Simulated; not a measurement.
Single-point calculation, with input and output: Tc3Os

The run: single-point calculation of Tc3Os (P6₃/mmc, 8 atoms in the cell). Method and program: DFT r2SCAN, scalar-relativistic, plane waves, PAW, no spin polarisation.

The structure derives from a Materials Project entry. Figures and captions count atoms from 1; the log counts them from 0 in places.

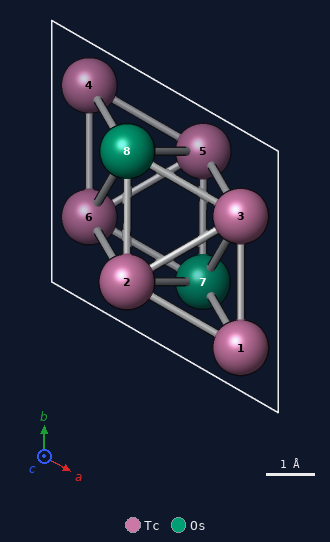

*The structure as given in the input (ball-and-stick view of the cell of the calculation, along the c axis; atoms are numbered from 1 in the order of the input). An atom can appear more than once, as a periodic image.*

Input
```yaml
crystal:
  lattice:
    - [5.4876956423, 0.0, 0.0]
    - [-2.7438478211, 4.7524838345, 0.0]
    - [0.0, 0.0, 4.35114367]
  atoms:
    - { symbol: Tc, position: [0.8343334, 0.1656666, 0.75] }
    - { symbol: Tc, position: [0.3313332, 0.1656666, 0.75] }
    - { symbol: Tc, position: [0.8343334, 0.6686668, 0.75] }
    - { symbol: Tc, position: [0.1656666, 0.8343334, 0.25] }
    - { symbol: Tc, position: [0.6686668, 0.8343334, 0.25] }
    - { symbol: Tc, position: [0.1656666, 0.3313332, 0.25] }
    - { symbol: Os, position: [0.66666667, 0.33333333, 0.25] }
    - { symbol: Os, position: [0.33333333, 0.66666667, 0.75] }
basis:
  ecutwfc: 600
  fft_grid_basis: typed
kpoints:
  mp_grid: { grid: [9, 9, 8] }
hamiltonian:
  xc: r2scan
  pseudopotentials: { kind: paw }
scf:
  occupations: { method: gaussian, width: 0.05 }
output:
  forces: true
  stress: true
  eigenvalues: true
  bader: true
  write_density: true
  volumetric_format: npy
  elf: true
```

Launched with:
```bash
dft run input.yaml --threads 2 --pin off --max-ram 4096MiB --backend cpu --events-out ev --progress --plain --runs-dir out
```

Log
```
Engine: dft, aarch64-unknown-linux-gnu
Pseudopotentials: kind: paw
Pseudopotential: Tc, paw, valence charge 15, recommended cutoff 500 eV (normal), Tc.paw
Pseudopotential: Os, paw, valence charge 16, recommended cutoff 500 eV (meta_gga), Os.paw
Functional definition: r2SCAN
  parameter k0 = 0.174
  parameter k1 = 0.065
  parameter a1 = 4.9479
  exchange = r2scan_x(k0 = k0, k1 = k1, a1 = a1)
  correlation = r2scan_c
Crystal: 8 atoms, lattice volume = 113.479 Å³
Basis set: ecut = 600 eV, 3761 PW (Γ), exchange–correlation on 180×180×144 points (64 copies of the dense FFT grid, shifted against one another)
Bands: 74, of which v1, the nominal top of the filled ones, is band 61 counted from 1 (60 counted from 0)
Symmetry: 24 space group operations
Space group: P63/mmc (ITA 194), of the structure as read, at distance tolerance 4.8e-5 Å
k-points: 60 of 648
Non-local potential: Tc, projectors of the file, l = 0: 3, l = 1: 3, l = 2: 2, l = 3: 2
Non-local potential: Os, projectors of the file, l = 0: 3, l = 1: 2, l = 2: 2, l = 3: 1
PAW form: soft (Blöchl's): semilocal exchange-correlation on the pseudo side does not see the compensation charge
PAW frozen core: Tc, regenerated for the run's functional (the file was generated under x = pbe(κ = 0.804, μ = 0.2195149727645171), c = pbe(β = 0.06672455060314922))
PAW frozen core: Os, regenerated for the run's functional (the file was generated under x = pbe(κ = 0.804, μ = 0.2195149727645171), c = pbe(β = 0.06672455060314922))
PAW one-centre angular grid: Tc, 590 points (default); XC on 160 Gauss nodes
PAW one-centre angular grid: Os, 590 points (default); XC on 160 Gauss nodes
Initial density: superposition of atomic densities (chi_scale 0.1, normalization cell, long waves kept (reshape's long-wave potential 0.00 eV rms))
Initial wavefunctions: pseudopotential atomic-orbital guess
Functional: x = r2scan, c = r2scan; τ floored in thin density (d = 2e-4 eV/Å³)
SCF iter   1: F=—  HF=-55257.371750 eV  |F-HF|=—  |Δ(HF+E_count)|=         —  Δρ=1.10e-1  dr2=3.12e1  dr2_τ=1.93e0  ethr=3.10e-3  ⟨swp⟩=5.0  Hψ=13672  notcnv=0  defer=1
preconditioner: auto → Kerker (q_TF=auto, 2.761 Å⁻¹)  [metal: Δε(μ)=0.016 eV  Ē_g=5.331 eV  σ=0.050 eV  W_gap=0.17  n_scr=44 (ndim 8)  ℏωp=26.5 eV  f_vac=0.000  D(μ)=6.15/eV (n_scr^D=58)]
SCF iter   2: F=—  HF=-55253.492888 eV  |F-HF|=—  |Δ(HF+E_count)|=    3.88e0  Δρ=4.70e-2  dr2=3.19e0  dr2_τ=3.31e0  ethr=3.10e-3  ⟨swp⟩=3.0  Hψ=8963  notcnv=0  defer=356
SCF iter   3: F=—  HF=-55253.462320 eV  |F-HF|=—  |Δ(HF+E_count)|=   3.06e-2  Δρ=2.08e-2  dr2=6.83e-1  dr2_τ=7.68e-2  ethr=2.62e-3  ⟨swp⟩=2.1  Hψ=6090  notcnv=0  defer=356
SCF iter   4: F=—  HF=-55253.404446 eV  |F-HF|=—  |Δ(HF+E_count)|=   5.79e-2  Δρ=5.55e-3  dr2=5.82e-2  dr2_τ=1.58e-3  ethr=5.60e-4  ⟨swp⟩=2.1  Hψ=6773  notcnv=0  defer=365
SCF iter   5: F=—  HF=-55253.402507 eV  |F-HF|=—  |Δ(HF+E_count)|=   1.94e-3  Δρ=1.36e-3  dr2=4.75e-3  dr2_τ=7.91e-4  ethr=4.77e-5  ⟨swp⟩=2.1  Hψ=6420  notcnv=0  defer=356
SCF iter   6: F=—  HF=-55253.402133 eV  |F-HF|=—  |Δ(HF+E_count)|=   3.74e-4  Δρ=2.90e-4  dr2=1.32e-4  dr2_τ=1.87e-5  ethr=3.89e-6  ⟨swp⟩=2.0  Hψ=5820  notcnv=0  defer=356
SCF iter   7: F=—  HF=-55253.402166 eV  |F-HF|=—  |Δ(HF+E_count)|=   3.29e-5  Δρ=7.42e-5  dr2=5.03e-6  dr2_τ=3.07e-7  ethr=1.08e-7  ⟨swp⟩=2.0  Hψ=5870  notcnv=0  defer=356
SCF iter   8: F=—  HF=-55253.401943 eV  |F-HF|=—  |Δ(HF+E_count)|=   2.23e-4  Δρ=1.18e-5  dr2=1.05e-7  dr2_τ=1.65e-8  ethr=4.12e-9  ⟨swp⟩=2.2  Hψ=6184  notcnv=0  defer=356
SCF iter   9: F=-55253.401943 eV  HF=-55253.401943 eV  |F-HF|=2.33e-9  |Δ(HF+E_count)|=   1.18e-7  Δρ=3.34e-6  dr2=1.07e-8  dr2_τ=2.20e-9  ethr=8.20e-11  ⟨swp⟩=10.0  Hψ=17166  notcnv=0
SCF 1 converged in 9 iterations: F = -55253.401943 eV  dr2 = 1.07e-8
  greatest PAW one-centre occupation: 1.000 electrons in one spin orbital (limit 2), on the Os atom at site 7 (counted from 0), in its partial waves of l = 0
```

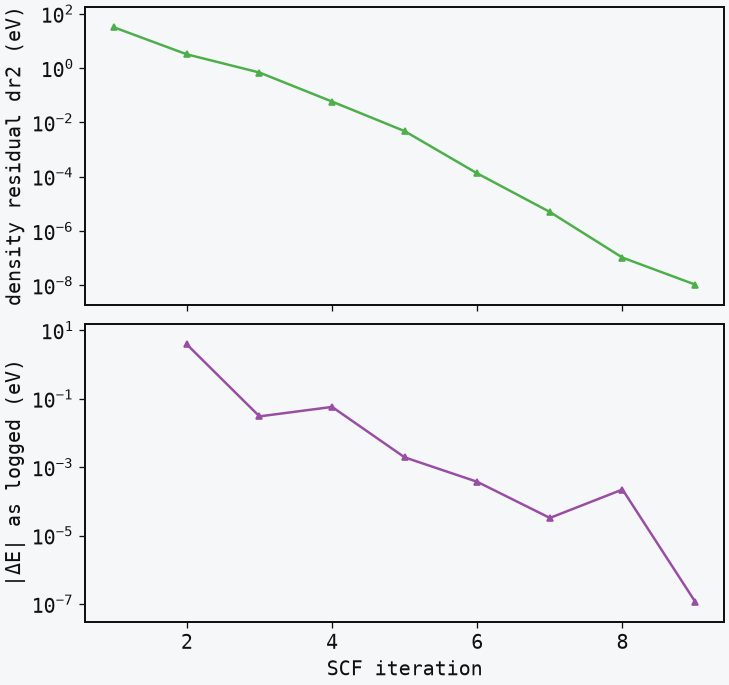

*Convergence of the self-consistent field: density residual dr2 and size of the energy change against the SCF iteration.*

The residual falls at every step.

```
SCF converged after 9 iterations
Free energy (F): -55253.401943 eV
Harris-Foulkes:  -55253.401943 eV  (|F-HF|=2.33e-9)
Internal energy: -55253.391642 eV  (E = F + TS)
E sigma→0 (E₀):  -55253.396792 eV
Entropy (-TS):   -0.010301 eV (-1.288 meV/atom)
Fermi energy:    23.132958 eV
--- Per-component energies (eV) ---
  E_band       = -539.362696
  E_kinetic    = 4864.553090
  E_local      = -8640.226750  (includes V_loc(G=0)·N_el)
  E_nonlocal   = 1705.540525
  E_hartree    = 2562.927606
  E_xc         = -1912.854394
  E_vxc        = -2621.452083  (∫ρ·V_xc dr)
  E_paw        = -37844.431135  (= ΣΔE_a)
  E_vpaw       = -1145.226266  (= ΣTr[D̂ρ^β])
  E_aug_tail   = -0.000237  (compensation charges beyond the density's cutoff)
  E_vtau       = 171.586766  (kinetic-family band-sum trace: ∫τ·v_τ [+ j·A + Jᵃ·Aᵃ] dr)
  E_ewald      = -15986.669071
  E_core_change = -2.231276  (= ΣΔE_core)
  E_smearing   = -0.010301  (= −TS)
  E_closure    = -0.000000  (closes the sum)
  Σ components = -55253.401943   (vs F -55253.401943, Δ=0.00e0)
--- Forces (eV/Å), atoms counted from 1 ---
  atom   1  Tc    -0.13946419     0.08051969     0.00000000
  atom   2  Tc     0.13946419     0.08051969     0.00000000
  atom   3  Tc    -0.00000000    -0.16103937     0.00000000
  atom   4  Tc     0.13946419    -0.08051969     0.00000000
  atom   5  Tc    -0.13946419    -0.08051969     0.00000000
  atom   6  Tc     0.00000000     0.16103937     0.00000000
  atom   7  Os    -0.00000000     0.00000000     0.00000000
  atom   8  Os     0.00000000     0.00000000     0.00000000
  max |Σ_I F_I| component: 8.56e-17 eV/Å
--- Stress (GPa, compression-positive) ---
       -1.097461      -0.000000       0.000000
       -0.000000      -1.097461       0.000000
        0.000000       0.000000      -0.850209
  P = ⅓ Tr σ = -1.0150 GPa (-10.150 kbar)
--- Band table (eV; the first three rows and the last of 60) ---
  k-point 0: bands = ["-64.8052", "-64.8045", "-45.7891", "-45.6265", "-45.6265", "-45.5942", "-45.5311", "-45.5311", "-23.6662", "-23.6452", "-23.6404", "-23.6404", "-23.6192", "-23.6192", "-17.5835", "-17.4941", "-17.3249", "-17.1750", "-17.1750", "-17.1580", "-17.1580", "-17.1258", "-17.1258", "-16.8952", "-16.6620", "-16.6620", "-16.5504", "-16.5504", "-16.5267", "-16.5200", "-16.5200", "-16.4790", "14.4774", "16.7201", "17.0459", "17.0459", "17.1110", "17.5303", "17.7230", "17.7230", "17.9069", "17.9069", "17.9546", "20.5771", "20.5771", "20.9297", "21.2047", "21.2047", "21.3208", "21.6977", "21.7174", "21.7174", "21.7218", "21.7218", "21.7413", "22.0028", "22.0028", "22.2175", "22.4788", "22.4788", "22.6550", "22.6550", "24.5808", "25.6578", "25.6578", "25.9737", "25.9737", "26.0408", "26.4789", "26.4789", "26.5184", "26.5486", "26.5486", "26.6030"]
  k-point 1: bands = ["-64.8052", "-64.8045", "-45.7819", "-45.6229", "-45.6229", "-45.6018", "-45.5347", "-45.5347", "-23.6644", "-23.6455", "-23.6405", "-23.6405", "-23.6208", "-23.6208", "-17.5755", "-17.5090", "-17.2833", "-17.2775", "-17.2775", "-17.1582", "-17.1582", "-17.0300", "-17.0300", "-16.8815", "-16.6531", "-16.6531", "-16.5518", "-16.5518", "-16.5411", "-16.5181", "-16.5160", "-16.5160", "14.6609", "16.6615", "17.1281", "17.1281", "17.2001", "17.2129", "17.2210", "17.2210", "18.5524", "18.5524", "18.5716", "20.2952", "20.2952", "20.2965", "20.8749", "20.8749", "21.0775", "21.1067", "21.1067", "21.3166", "21.8856", "21.8856", "22.1411", "22.4216", "22.4216", "22.9271", "22.9271", "23.0983", "23.0983", "23.1509", "24.0184", "25.6758", "25.6758", "25.8768", "25.8768", "25.9716", "26.2841", "26.2841", "26.3317", "26.4644", "26.4644", "26.5037"]
  k-point 2: bands = ["-64.8051", "-64.8046", "-45.7613", "-45.6234", "-45.6125", "-45.6125", "-45.5450", "-45.5450", "-23.6597", "-23.6462", "-23.6402", "-23.6402", "-23.6249", "-23.6249", "-17.5558", "-17.5247", "-17.3500", "-17.3500", "-17.2320", "-17.2320", "-17.1909", "-16.8867", "-16.8867", "-16.8425", "-16.6404", "-16.6404", "-16.6252", "-16.5820", "-16.5547", "-16.5547", "-16.5117", "-16.5117", "15.1718", "16.4811", "16.8994", "16.8994", "17.1864", "17.3285", "17.3285", "17.4229", "19.1331", "19.1331", "19.1877", "19.2637", "19.2921", "19.2921", "20.9732", "20.9732", "21.0500", "21.2534", "21.2534", "21.5133", "21.6071", "21.6071", "22.1445", "22.4965", "22.4965", "22.7936", "23.5309", "23.5309", "24.4814", "24.4814", "24.6090", "25.1228", "25.1228", "25.2651", "25.6429", "25.6429", "26.1623", "26.1623", "26.2006", "26.4230", "26.4230", "26.4616"]
  k-point 59: bands = ["-64.8048", "-64.8048", "-45.6405", "-45.6405", "-45.6324", "-45.6324", "-45.5787", "-45.5787", "-23.6504", "-23.6504", "-23.6227", "-23.6227", "-23.6222", "-23.6222", "-17.3590", "-17.3590", "-17.3016", "-17.3016", "-17.2720", "-17.2720", "-16.9319", "-16.9319", "-16.8915", "-16.8915", "-16.7506", "-16.7506", "-16.7341", "-16.7341", "-16.5918", "-16.5918", "-16.5750", "-16.5750", "17.5648", "17.5648", "18.2536", "18.2536", "18.2649", "18.2649", "18.6492", "18.6492", "19.3413", "19.3413", "19.5775", "19.5775", "19.6990", "19.6990", "20.0334", "20.0334", "20.5035", "20.5035", "20.5483", "20.5483", "20.6035", "20.6035", "20.8994", "20.8994", "22.4873", "22.4873", "22.5377", "22.5377", "22.5701", "22.5701", "22.8754", "22.8754", "25.4231", "25.4231", "25.4724", "25.4724", "25.4933", "25.4933", "25.7270", "25.7270", "26.2043", "26.2043"]
--- Bader charges: 8 sites ---
  site symbol  charge [e]  shift [e]
     0     Tc      0.1776     0.0000
     1     Tc      0.1776     0.0000
     2     Tc      0.1776     0.0000
     3     Tc      0.1776     0.0000
     4     Tc      0.1776     0.0000
     5     Tc      0.1776     0.0000
     6     Os     -0.5329     0.0000
     7     Os     -0.5329     0.0000
  estimated error of the sums over rays = 6.6e-4 e
```

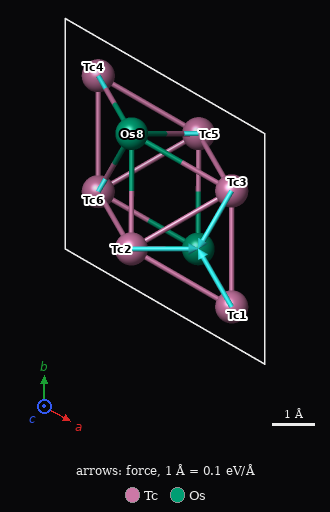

*Forces on the atoms as teal arrows (ball-and-stick view of the cell of the calculation, along the c axis; atoms are numbered from 1 in the order of the input).*

The largest act on all 6 Tc atoms (0.16 eV/Å). The geometry is not a stationary point of this energy.

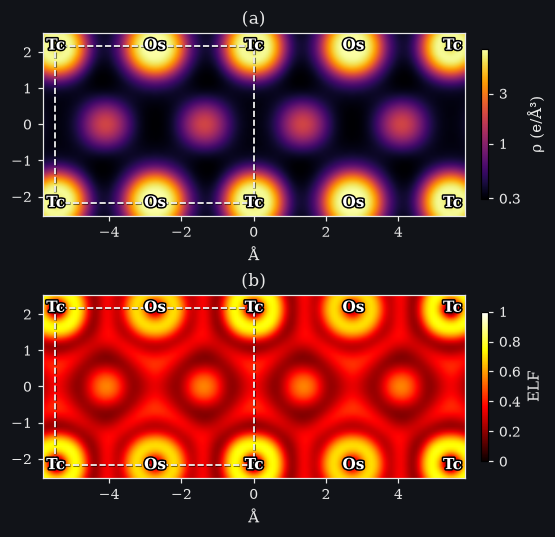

*(a) valence charge density (pseudo); (b) ELF on the (100) plane of the conventional cell.*

Atoms in the plane: Tc and Os. Tc–Os (2.74 Å): ρ at the midpoint is about 0.4 e/Å³; the ELF is about 0.35 at the midpoint; no shared electron pair. Away from the nuclei the density in this plane falls to 0.3 e/Å³ at its lowest. The strong features right at Tc and Os lie inside the PAW spheres (semicore, d or f shells) and say nothing about bonding. The fields are those of the smooth PAW valence density.

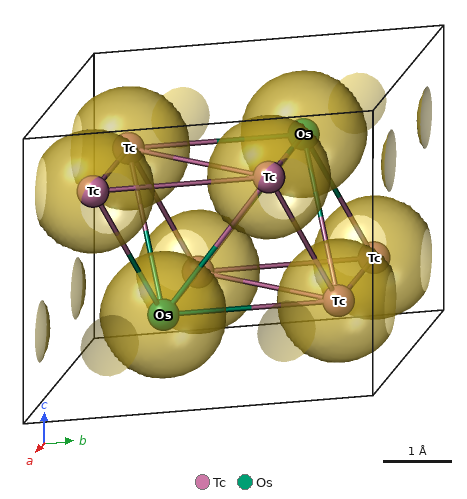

*Isosurface of the valence electron density at 1 e/Å³ (yellow), seen slightly off an axis. Sticks mark near contacts. The outline is the cell set on symmetry axes.*

At this value the density breaks into separate islands; it holds about 70 % of the electrons treated as valence (semicore included). It is pinched off along the Tc–Tc (2.69 Å), Tc–Os (2.70 Å), Tc–Tc (2.73 Å) and Tc–Os (2.74 Å) contacts. On the grid the lowest density along these lines, outside the cores, is 0.41 e/Å³ (Tc–Tc, 2.69 Å), 0.44 e/Å³ (Tc–Os, 2.70 Å), 0.38 e/Å³ (Tc–Tc, 2.73 Å) and 0.4 e/Å³ (Tc–Os, 2.74 Å).

Key numbers

```tsv
quantity	value
outcome	converged
space group (tolerance 0.01 Å)	P6₃/mmc (194)
electrons treated	122
free energy	−55253.4019 eV
Fermi energy	23.133 eV
gap on the k-point mesh	none (metallic)
pressure	−1.02 GPa
largest force (length of the vector)	0.161 eV/Å
hardware	2 threads of Arm Neoverse N1, 98 GiB of memory available, shared host
wall time	2.1 min (CPU time 4.1 min)
peak memory	1.1 GiB
```

Remarks

Spin–orbit coupling is left out, which matters for Os.
